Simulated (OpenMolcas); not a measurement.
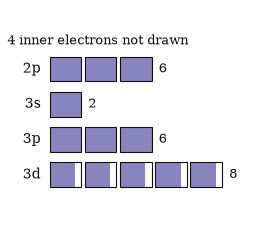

**Figure 1.** The outer shells of the leading configuration of the lowest level: a box for each of the 2l + 1 orbitals, shaded by the share of the shell that is filled, with the electron count at the right.

# Run report: Ni²⁺, multiconfigurational calculation

Ni²⁺, among 5 point charges of −0.65 e at 2.14 Å, trigonal bipyramid (D3h), axial distortion 1.04, whose field is part of the energies. Computed at this level: state-averaged SS-CASPT2, IPEA shift 0.25, imaginary shift 0.1 hartree, closed shells 3s 3p correlated, active space 8 electrons in the shell 3d, basis ANO-RCC-VDZP, DKH2 scalar Hamiltonian, spin-orbit coupling by RASSI with atomic mean-field integrals (OpenMolcas).

**Results in brief**

| quantity | value |
| --- | --- |
| outcome | converged |
| energy of the lowest spin-free term | −1520.22863 hartree |
| energy of the lowest spin-orbit level | −1520.23291 hartree |
| CASPT2 correlation energy | −0.4629 hartree |
| largest spread among components of a term | 36.7 cm⁻¹ |
| lowest reference weight | 0.927 |
| hardware | 1 CPU thread, shared host |
| wall time | 1.5 s |

**Notes**

To bear in mind: point charges lack covalency, field too small at true ligand charges.

**The input**
```
&GATEWAY
Coord
1

Ni 0.0 0.0 0.0
Basis=ANO-RCC-VDZP
Group=NoSym
NoMove
AngMom=0.0 0.0 0.0
AMFI
XField
5 Angstrom 0
2.140000 0.000000 0.000000 -0.650000
-1.070000 1.853294 0.000000 -0.650000
-1.070000 -1.853294 0.000000 -0.650000
0.000000 0.000000 2.225600 -0.650000
0.000000 0.000000 -2.225600 -0.650000
&SEWARD
&RASSCF
FileOrb=start.orb
Symmetry=1
Spin=3
nActEl=8 0 0
Inactive=9
Ras2=5
CIRoot=10 10 1
SDav=10
CIMx=300
Iter=120 100
PrWF=0.3
OrbListing=Nothing
MaxOrb=0
>>> COPY $Project.JobIph JOB001
&RASSCF
FileOrb=start.orb
Symmetry=1
Spin=1
nActEl=8 0 0
Inactive=9
Ras2=5
CIRoot=15 15 1
SDav=15
CIMx=300
Iter=120 100
PrWF=0.3
OrbListing=Nothing
MaxOrb=0
>>> COPY $Project.JobIph JOB002
&RASSI
NrOfJobIphs=2 10 15
1 2 3 4 5 6 7 8 9 10
1 2 3 4 5 6 7 8 9 10 11 12 13 14 15
IphNames
JOB001
JOB002
EJob
SpinOrbit
DIPRint=1.0
SOCoupling=1000.0
Subsets=2
Property=9
'ANGMOM' 1 'ANGMOM' 2 'ANGMOM' 3 'MLTPL  1' 1 'MLTPL  1' 2 'MLTPL  1' 3
'AMFI' 1 'AMFI' 2 'AMFI' 3
SOProperty=3
'ANGMOM' 1 'ANGMOM' 2 'ANGMOM' 3
>>> COPY JOB001 $Project.JobIph
&CASPT2
Multistate=10 1 2 3 4 5 6 7 8 9 10
NoMult
Frozen=5
IPEA=0.25
Imaginary=0.1
MaxIter=60
WThr=0.0 0.3 0.05
PrWF=0.5
NoMix
>>> COPY JOB002 $Project.JobIph
&CASPT2
Multistate=15 1 2 3 4 5 6 7 8 9 10 11 12 13 14 15
NoMult
Frozen=5
IPEA=0.25
Imaginary=0.1
MaxIter=60
WThr=0.0 0.3 0.05
PrWF=0.5
NoMix
```

The file start.orb holds starting orbitals from an earlier step. A driver script formed the levels outside the program, from RASSI's spin-orbit matrix and the CASPT2 energies (for multi-state variants, the effective Hamiltonian), averaged over the components of each term or state. The log and the time are those of the CASPT2 step.

Command:
```bash
OMP_NUM_THREADS=1 MOLCAS_MEM=1689 MOLCAS_PROJECT=a pymolcas a.inp > a.log  # once for each step of the input, in one work folder
```

**Log (extracts)**
```
--- CASPT2 ---
Orbital specifications:
      -----------------------

      Symmetry species                           1
                                                 a
      Frozen orbitals                            5
      Inactive orbitals                          4
      Active orbitals                            5
      Secondary orbitals                        20
      Deleted orbitals                           0
      Number of basis functions                 34
Type of calculation                        SS-CASPT2
      Fock operator                              state-specific
      IPEA shift                                 0.25
      Real shift                                 0.00
      Imaginary shift                            0.10
      The input orbitals will be transformed to quasi-canonical
Reference energy:       -1519.7657232000
      E2 (Non-variational):      -0.4615366698
      Shift correction:          -0.0001238934
      E2 (Variational):          -0.4616605632
      Total energy:           -1520.2273837632
      Residual norm:              0.0000001442
      Reference weight:           0.93573
      Contributions to the CASPT2 correlation energy
      Active & Virtual Only:         -0.2293680247
      One Inactive Excited:          -0.1782194827
      Two Inactive Excited:          -0.0539491624
Reference energy:       -1519.7657231988
      E2 (Non-variational):      -0.4614980443
      Shift correction:          -0.0001238289
      E2 (Variational):          -0.4616218733
      Total energy:           -1520.2273450720
      Residual norm:              0.0000001437
      Reference weight:           0.93575
      Contributions to the CASPT2 correlation energy
      Active & Virtual Only:         -0.2293294007
      One Inactive Excited:          -0.1782194812
      Two Inactive Excited:          -0.0539491624
::    CASPT2 Root  1     Total energy:  -1520.22738376
::    CASPT2 Root  2     Total energy:  -1520.22734507
::    CASPT2 Root  3     Total energy:  -1520.22863341
::    CASPT2 Root  4     Total energy:  -1520.22863333
::    CASPT2 Root  5     Total energy:  -1520.22717796
::    CASPT2 Root  6     Total energy:  -1520.22717603
::    CASPT2 Root  7     Total energy:  -1520.22478032
::    CASPT2 Root  8     Total energy:  -1520.15174669
::    CASPT2 Root  9     Total energy:  -1520.15174685
::    CASPT2 Root 10     Total energy:  -1520.14840247
--- CASPT2 ---
Orbital specifications:
      -----------------------

      Symmetry species                           1
                                                 a
      Frozen orbitals                            5
      Inactive orbitals                          4
      Active orbitals                            5
      Secondary orbitals                        20
      Deleted orbitals                           0
      Number of basis functions                 34
Type of calculation                        SS-CASPT2
      Fock operator                              state-specific
      IPEA shift                                 0.25
      Real shift                                 0.00
      Imaginary shift                            0.10
      The input orbitals will be transformed to quasi-canonical
Reference energy:       -1519.6912488607
      E2 (Non-variational):      -0.4785083820
      Shift correction:          -0.0001335572
      E2 (Variational):          -0.4786419392
      Total energy:           -1520.1698907999
      Residual norm:              0.0000000818
      Reference weight:           0.93216
      Contributions to the CASPT2 correlation energy
      Active & Virtual Only:         -0.2369201679
      One Inactive Excited:          -0.1801672398
      Two Inactive Excited:          -0.0614209743
Reference energy:       -1519.6911291923
      E2 (Non-variational):      -0.4788401896
      Shift correction:          -0.0001341769
      E2 (Variational):          -0.4789743666
      Total energy:           -1520.1701035588
      Residual norm:              0.0000000890
      Reference weight:           0.93203
      Contributions to the CASPT2 correlation energy
      Active & Virtual Only:         -0.2371499268
      One Inactive Excited:          -0.1802067776
      Two Inactive Excited:          -0.0614834852
::    CASPT2 Root  1     Total energy:  -1520.16989080
::    CASPT2 Root  2     Total energy:  -1520.17010356
::    CASPT2 Root  3     Total energy:  -1520.17012462
::    CASPT2 Root  4     Total energy:  -1520.16792798
::    CASPT2 Root  5     Total energy:  -1520.16792793
::    CASPT2 Root  6     Total energy:  -1520.12549060
::    CASPT2 Root  7     Total energy:  -1520.12306098
::    CASPT2 Root  8     Total energy:  -1520.12306086
::    CASPT2 Root  9     Total energy:  -1520.12408360
::    CASPT2 Root 10     Total energy:  -1520.12395343
::    CASPT2 Root 11     Total energy:  -1520.12230759
::    CASPT2 Root 12     Total energy:  -1520.12229168
::    CASPT2 Root 13     Total energy:  -1520.11848243
::    CASPT2 Root 14     Total energy:  -1520.11831525
::    CASPT2 Root 15     Total energy:  -1519.98965794
```

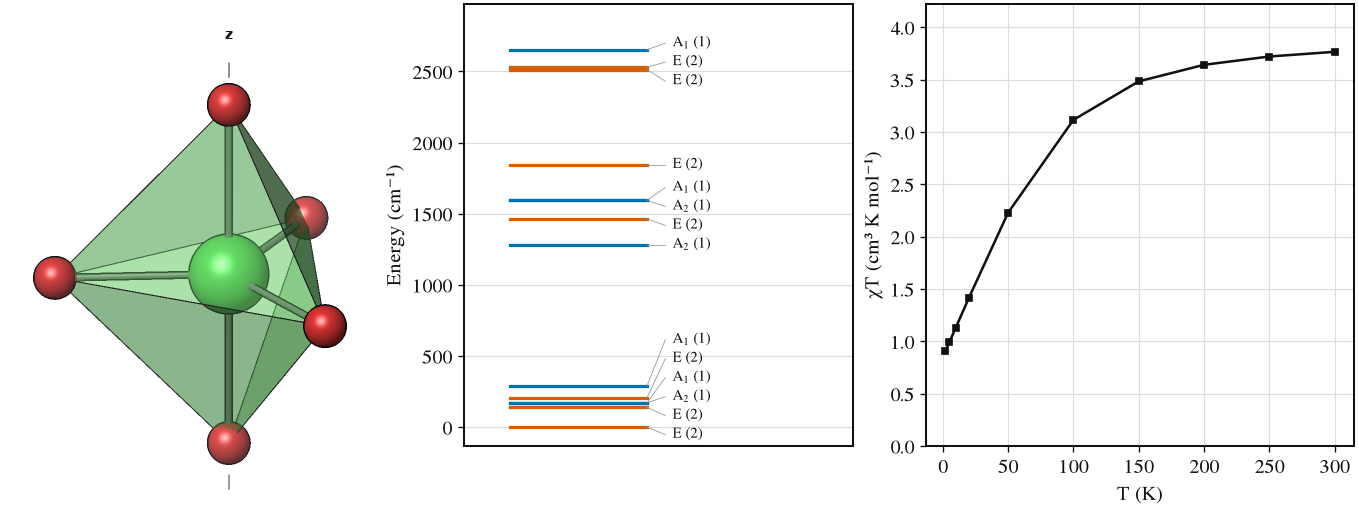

**Figure 2.** Ni²⁺ (3d⁸) among 5 point charges of −0.65 e at 2.14 Å, arranged as: trigonal bipyramid (D3h), axial distortion 1.04, with its levels and susceptibility. Labels give the representation in O, Td, D4 or D3 as the site allows (double group for half-integer spin) where it could be assigned and, in brackets, the degeneracy; spin-free states, where drawn, share the zero of the spin-orbit levels. Powder susceptibility by Van Vleck's formula. The ground level is E, doubly degenerate, 100 % from states of spin multiplicity 3. Its principal g values are 0.00, 0.00 and 5.21, easy-axis. The next level lies at 139 cm⁻¹ (E). χT is 0.905 cm³ K mol⁻¹ at 2 K and 3.76 at 300 K, an effective moment of 5.49 μB.
